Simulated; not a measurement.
BeTe (F-43m): birefringence under uniaxial strain

Cubic BeTe (F-43m) is strained along the cube axis z = [001] with x and y held fixed, and the static electronic response is computed along x and z.

Cell: a, b, c = 3.917, 3.917, 3.917 Å (primitive vectors), 2 atoms.

Method: r2SCAN, independent particles, k-mesh 8×8×8 with interpolation inside its cells, Gaussian parameter 0.1 eV.

Launch of the response step: `dft run input.yaml --threads 4 --pin off --max-ram 8192MiB --backend cpu --events-out ev --progress --plain --runs-dir out`. The series took 86 s in all, on 4 threads of Intel(R) Xeon(R) Processor @ 2.70GHz, on a shared host.

```tsv
strain along z (%)	ε∞ along x	ε∞ along z	ε_z − ε_x
-2.0	7.3411	7.1946	-0.1465
-1.0	7.2896	7.2169	-0.0727
+0.0	7.2411	7.2411	+0.0000
+1.0	7.1956	7.2672	+0.0717
+2.0	7.1529	7.2954	+0.1425
+3.0	?	?	?
```

To first order the splitting is linear in the strain, ε_z − ε_x = −ε² (p₁₁ − p₁₂) · strain.

Working, on the rows shown:

| x = strain | y = ε_z − ε_x |
| --- | --- |
| -0.02 | -0.1465 |
| -0.01 | -0.0727 |
| 0 | 0 |
| 0.01 | 0.0717 |
| 0.02 | 0.1425 |

Means: x̄ = -2.2204e-17, ȳ = -0.001. Σ(x − x̄)(y − ȳ) = 0.007224, Σ(x − x̄)² = 0.001. Slope = 0.007224 / 0.001 = 7.224; intercept = ȳ − slope · x̄ = -0.001. The line misses the rows shown by at most 0.001.

Problem. What does the fit predict for the withheld row, and how well does it do?

Solution. At x = 0.03 the line gives y = 0.21572. The run gave +0.2123, so the extrapolation is off by 0.0034, 1.0 % of the range in the table.

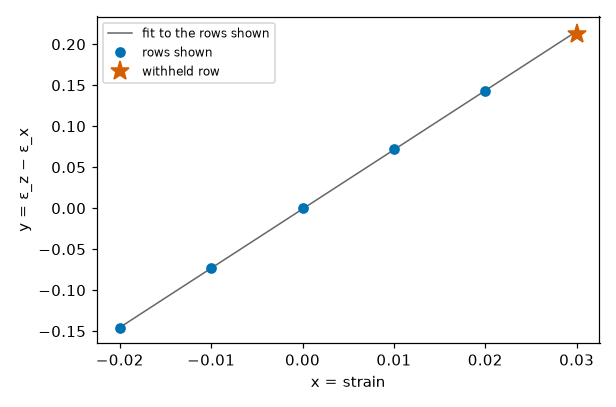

Between the rows on either side of x = 0 the slope is (0.0717 − -0.0727) / (0.01 − (-0.01)) = 7.22. So p₁₁ − p₁₂ = −7.22 / 7.24² = -0.138, and 1 % of strain gives n_z − n_x = +0.0134. These are long-wavelength values at fixed fractional positions; over small gaps they hang strongly on the gap. The cell comes from an older database entry, whose edges can be off by a per cent or so. Excitons are left out and so are local fields; r2SCAN gaps are as a rule too small. Spin-orbit coupling is left out.

[Logs are printed without paths, hosts, clocks, repeated set-up lines and the standing remarks that a program may print on its own settings, such as how far it seeks lower states.]
